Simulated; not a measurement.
## Run report: SiHBrO, single-point calculation

The run: single-point calculation of SiHBrO. Method and program: RKS wB97M-V/def2-TZVPP.

The geometry comes from this level: PBE0-D4/def2-TZVP.

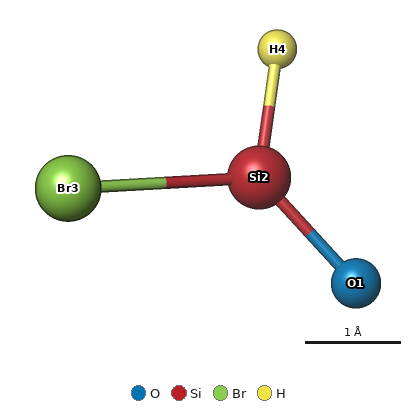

Fig. 1: The structure as given in the input (ball-and-stick view, seen at a tilt; atoms are numbered from 1 in the order of the input).

Input file:
```yaml
crystal:
  periodic: [false, false, false]
  atoms:
    - {symbol: O, position_ang: [0.219207, -1.321581, 1.003664]}
    - {symbol: Si, position_ang: [0.150406, -0.125302, 0.084424]}
    - {symbol: Br, position_ang: [-1.670562, 0.889159, -0.549096]}
    - {symbol: H, position_ang: [1.300950, 0.557724, -0.538992]}
basis:
  gaussian: {orbitals: def2-TZVPP}
hamiltonian: {xc: {name: wB97M-V}}
```

Run on 2 threads of Arm Neoverse V2, 23 GiB of memory available, shared host.

Command:
```bash
dft run in.yaml --threads 2 --pin off --events-out ev --progress --plain --max-ram 4352MiB
```

The program's output:
```
Functional definition: wB97M-V
  name "wB97M-V"
  cite "Mardirossian & Head-Gordon, J. Chem. Phys. 144, 214110 (2016) doi:10.1063/1.4952647"
  cite "Becke, J. Chem. Phys. 107, 8554 (1997) doi:10.1063/1.475007"
  cite "Vydrov & Van Voorhis, J. Chem. Phys. 133, 244103 (2010) doi:10.1063/1.3521275"
  # Of w^i u^j: cxij and so on, Table III.
  parameter omega = 0.3/bohr
  parameter cx = 0.15
  parameter cx01 = 1.007
  parameter cx10 = 0.259
  parameter css00 = 0.443
  parameter css04 = -1.437
  parameter css10 = -4.535
  parameter css20 = -3.390
  parameter css43 = 4.278
  parameter cos00 = 1.000
  parameter cos10 = 1.358
  parameter cos20 = 2.924
  parameter cos21 = -8.812
  parameter cos60 = -1.390
  parameter cos61 = 9.142
  parameter b = 6.0
  parameter c = 0.01
  gx(w, u) = 1 - cx + cx01*u + cx10*w
  gss(w, u) = css00 + css04*u^4 + css10*w + css20*w^2 + css43*w^4*u^3
  gos(w, u) = cos00 + cos10*w + (cos20 + cos21*u)*w^2 + (cos60 + cos61*u)*w^6
  exchange = spin_sum(e_x_unif_sr(omega)*gx(b97_w, b97_u_x)) + cx*exact_x_sr(omega) + exact_x_lr(omega)
  correlation = spin_sum(e_c_pw_mod_same_spin*gss(b97_w, b97_u_same))
      + integral(e_c_pw_mod_opposite_spin*gos(b97_w_opposite, b97_u_opposite)) + vv10(b, c)
909 factors; their error is unknown
151 factors; integrals over basis functions are off by at most 5.5e-5 eV
mean field evaluation 1: about -79977.6030 eV, gradient 6.1e1 eV
mean field evaluation 2: about -79958.3213 eV, gradient 1.2e2 eV
mean field evaluation 4: about -79984.3989 eV, gradient 1.7e0 eV
mean field evaluation 8: about -79984.4099 eV, gradient 4.8e-2 eV
mean field evaluation 16: about -79984.6671 eV, gradient 5.1e-5 eV
mean field -79984.66709779 eV, -2939.3823002893 hartree, gradient 5.1e-5 eV, S^2 0.000000; 0 other end points of the search recorded, 0 dependent functions left out
reference -79984.66713547 eV, -2939.3823016739 hartree; 29, 29 occupied and 106, 106 virtual orbitals, 909 factors
Total energy: -79984.66713547 eV, -2939.3823016739 hartree
```

Summary:

| quantity | value |
| --- | --- |
| outcome | converged |
| total energy | −79984.6671 eV |
| SCF solution under orbital rotations | stable |
| wall time | 6 s (CPU time 11 s) |
| peak memory | 0.33 GiB |
